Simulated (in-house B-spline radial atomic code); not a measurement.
# Rb²¹⁺: ionisation energy by several methods

Wanted: one ionisation energy, Rb²¹⁺ to configuration [Ne] 3s2 3p3, up the ladder of functionals.

Method: scalar-relativistic (X2C), several functionals, spin-polarised; spherical all-electron atom at the radial basis limit. Code: in-house B-spline radial atomic code version 1.

### Step 1. The system

| Property | Result |
| --- | --- |
| element | rubidium (Z = 37) |
| charge | +21 |
| electrons | 16 |
| configuration | [Ne] 3s2 3p4 |
| nucleus | Fermi, rms radius 4.204 fm |

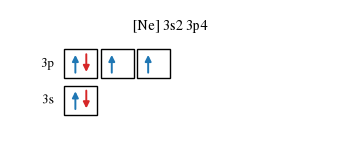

Outer shells as boxes.

Where spins are not typed, each open shell is filled with up spins first.

### Step 2. BP86

The run's settings:

```ini
Z = 37
electrons = 16.0
configuration = [Ne] 3s2 3p4
hamiltonian = x2c
method = b88,p86
spin_polarised = True
nucleus = fermi
rms_radius = 4.2036
mass_number = 85
atomic_mass = 84.91178973604
speed_of_light = 137.035999084
```

Main fields of the result record, rounded:

```text
status: converged
scf [iteration, energy, orbital gradient]:
  - [1, -2695.25591984, 3.58]
  - [2, -2714.59578622, 0.468]
  - [3, -2714.97505651, 0.199]
  - [4, -2715.04421909, 0.0847]
  - [5, -2715.05911085, 0.0128]
  - [6, -2715.05946542, 2.84e-05]
  - [7, -2715.05946542, 8.13e-07]
  - [8, -2715.05946542, 1.39e-08]
energy [hartree]: {"total": -2715.05946542, "kinetic": 2800.70718656, "nuclear": -6001.48623921, "coulomb": 559.536236095, "xc": -73.8166488708}
orbitals [hartree, bohr; first row names the columns]:
  - ["name", "occ", "eps", "<r>", "<r^2>", "<1/r>", "r_max"]
  - ["1s up", 1.0, -584.46793, 0.039852, 0.0021513, 38.865, 0.02577]
  - ["1s down", 1.0, -584.37183, 0.039848, 0.0021508, 38.869, 0.025768]
  - ["2s up", 1.0, -105.58325, 0.17575, 0.036399, 8.6898, 0.14891]
  - ["2s down", 1.0, -105.51112, 0.17566, 0.036353, 8.6909, 0.14894]
  - ["2p up", 3.0, -97.454965, 0.1532, 0.028624, 8.3253, 0.1189]
  - ["2p down", 3.0, -97.350506, 0.15318, 0.028607, 8.3239, 0.11899]
  - ["3s up", 1.0, -37.310371, 0.44624, 0.22646, 3.3204, 0.41728]
  - ["3s down", 1.0, -36.997949, 0.44718, 0.22747, 3.3119, 0.41758]
  - ["3p up", 3.0, -34.690318, 0.43663, 0.21967, 3.1799, 0.40442]
  - ["3p down", 1.0, -34.377469, 0.43757, 0.22072, 3.1742, 0.40468]
sum_r [bohr^k]: {"-1": 164.4076, "1": 3.99116, "2": 1.582407}
ionisation_energy [hartree]: 35.2633634
```

Wall time 0.22 s (1 thread, shared host).

The run also solves the next ion with the same method; the record keeps the difference, ionisation_energy.

### Step 3. RPBE

The settings differ from step 2 so:

```diff
@@ -4,3 +4,3 @@
 hamiltonian = x2c
-method = b88,p86
+method = rpbe,pbe
 spin_polarised = True
```

Main fields:

```text
status: converged
scf [iteration, energy, orbital gradient]:
  - [1, -2694.97962875, 3.59]
  - [2, -2714.29373879, 0.46]
  - [3, -2714.66610927, 0.196]
  - [4, -2714.73413395, 0.0835]
  - [5, -2714.74880781, 0.0124]
  - [6, -2714.74915527, 3.08e-05]
  - [7, -2714.74915527, 5.91e-07]
  - [8, -2714.74915527, 5.04e-08]
energy [hartree]: {"total": -2714.74915527, "kinetic": 2800.33272973, "nuclear": -6001.02632205, "coulomb": 559.444240243, "xc": -73.4998031894}
orbitals [hartree, bohr; first row names the columns]:
  - ["name", "occ", "eps", "<r>"]
  - ["1s up", 1.0, -584.36275, 0.039852]
  - ["1s down", 1.0, -584.26856, 0.039847]
  - ["2s up", 1.0, -105.56413, 0.17572]
  - ["2s down", 1.0, -105.49957, 0.17563]
  - ["2p up", 3.0, -97.426814, 0.1532]
  - ["2p down", 3.0, -97.324254, 0.15318]
  - ["3s up", 1.0, -37.313958, 0.44631]
  - ["3s down", 1.0, -36.982133, 0.44739]
  - ["3p up", 3.0, -34.687136, 0.43684]
  - ["3p down", 1.0, -34.354191, 0.43794]
sum_r [bohr^k]: {"-1": 164.3953, "1": 3.992366, "2": 1.583766}
ionisation_energy [hartree]: 35.2298262
```

It took 0.43 s on 1 thread, shared host.

### Step 4. SCAN

The settings differ from step 3 so:

```diff
@@ -4,3 +4,3 @@
 hamiltonian = x2c
-method = rpbe,pbe
+method = scan,scan
 spin_polarised = True
```

Main fields:

```text
status: converged
scf [iteration, energy, orbital gradient]:
  - [1, -2714.84657527, 0.0932]
  - [2, -2714.85123189, 0.00215]
  - [3, -2714.85123358, 0.00111]
  - [4, -2714.85123401, 0.00057]
  - [5, -2714.85123415, 2.04e-05]
  - [6, -2714.85123415, 1.18e-06]
  - [7, -2714.85123415, 5.78e-08]
energy [hartree]: {"total": -2714.85123416, "kinetic": 2800.28719392, "nuclear": -6000.93956971, "coulomb": 559.411752837, "xc": -73.6106111972}
orbitals [hartree, bohr; first row names the columns]:
  - ["name", "occ", "eps", "<r>"]
  - ["1s up", 1.0, -585.70897, 0.039865]
  - ["1s down", 1.0, -585.58577, 0.03986]
  - ["2s up", 1.0, -106.08422, 0.17547]
  - ["2s down", 1.0, -106.01579, 0.17538]
  - ["2p up", 3.0, -97.82911, 0.15309]
  - ["2p down", 3.0, -97.703314, 0.1531]
  - ["3s up", 1.0, -37.503001, 0.44625]
  - ["3s down", 1.0, -37.077208, 0.44788]
  - ["3p up", 3.0, -34.776236, 0.43722]
  - ["3p down", 1.0, -34.345931, 0.43861]
sum_r [bohr^k]: {"-1": 164.3907, "1": 3.993564, "2": 1.58477}
ionisation_energy [hartree]: 35.191906
```

It took 0.35 s on 1 thread, shared host.

Meta-GGA runs start from a PBE run whose iterations are not counted.

### Step 5. LDA (PW92)

The settings differ from step 4 so:

```diff
@@ -4,3 +4,3 @@
 hamiltonian = x2c
-method = scan,scan
+method = lda,pw
 spin_polarised = True
```

Main fields:

```text
status: converged
scf [iteration, energy, orbital gradient]:
  - [1, -2691.01828125, 3.55]
  - [2, -2710.08778221, 0.49]
  - [3, -2710.48836689, 0.207]
  - [4, -2710.56059085, 0.0877]
  - [5, -2710.57586994, 0.0136]
  - [6, -2710.57626291, 8.76e-06]
  - [7, -2710.57626291, 1.91e-07]
energy [hartree]: {"total": -2710.5762629, "kinetic": 2794.97322399, "nuclear": -5995.42603127, "coulomb": 559.144605262, "xc": -69.268060886}
orbitals [hartree, bohr; first row names the columns]:
  - ["name", "occ", "eps", "<r>"]
  - ["1s up", 1.0, -583.42517, 0.039907]
  - ["1s down", 1.0, -583.31933, 0.039904]
  - ["2s up", 1.0, -105.4488, 0.17605]
  - ["2s down", 1.0, -105.3524, 0.17595]
  - ["2p up", 3.0, -97.393121, 0.15336]
  - ["2p down", 3.0, -97.275224, 0.15331]
  - ["3s up", 1.0, -37.243717, 0.44678]
  - ["3s down", 1.0, -36.952011, 0.44761]
  - ["3p up", 3.0, -34.65951, 0.43672]
  - ["3p down", 1.0, -34.365406, 0.43759]
sum_r [bohr^k]: {"-1": 164.235, "1": 3.993966, "2": 1.584911}
ionisation_energy [hartree]: 35.2573868
```

Wall time 0.19 s (1 thread, shared host).

### Step 6. Results

| method | rung | total energy (hartree) | ΔSCF (eV) | −ε highest (eV) | ΔSCF less tabulated (eV) |
| --- | --- | --- | --- | --- | --- |
| LDA (PW92) | LDA | -2710.5763 | 959.40 | 935.13 (3p down) | +0.50 |
| BP86 | GGA | -2715.0595 | 959.57 | 935.46 (3p down) | +0.67 |
| RPBE | GGA | -2714.7492 | 958.65 | 934.83 (3p down) | -0.25 |
| SCAN | meta-GGA | -2714.8512 | 957.62 | 934.60 (3p down) | -1.28 |

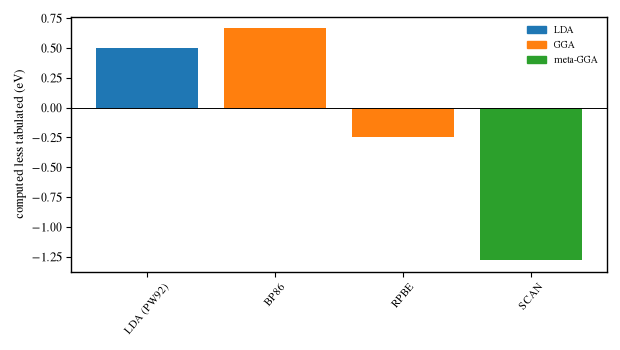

Error of each method against the tabulated value; one colour a rung.

What this shows: Tables give 958.9 ± 1.4 eV (semi-empirical; NIST Atomic Spectra Database) for the ionisation energy. RPBE misses by -0.25 eV, the least, and SCAN by -1.28 eV (0.13 %), the most. Mean absolute error by rung (exchange-only levels left out): LDA 0.50 eV, GGA 0.46 eV, meta-GGA 1.28 eV. The table's own uncertainty is as large as these misses, so the order means little. Relativistic terms that these runs lack can be as large as the gaps between close methods, so the nearest may be so by luck. Spin-orbit coupling is left out. Open shells are averaged (over orientations, and over spins where the run is restricted), while tables refer to the lowest levels.

Members of this set that are not shown: 3 used exact exchange with fractional occupations of an open shell, which is unsound here.

What each method cost (CPU seconds, one thread, shared host; runs marked * also made radial tables):

| method | CPU time | miss (eV) |
| --- | --- | --- |
| LDA (PW92) | 0.19 s | +0.50 |
| BP86 | 0.22 s | +0.67 |
| SCAN | 0.35 s | -1.28 |
| RPBE | 0.43 s | -0.25 |
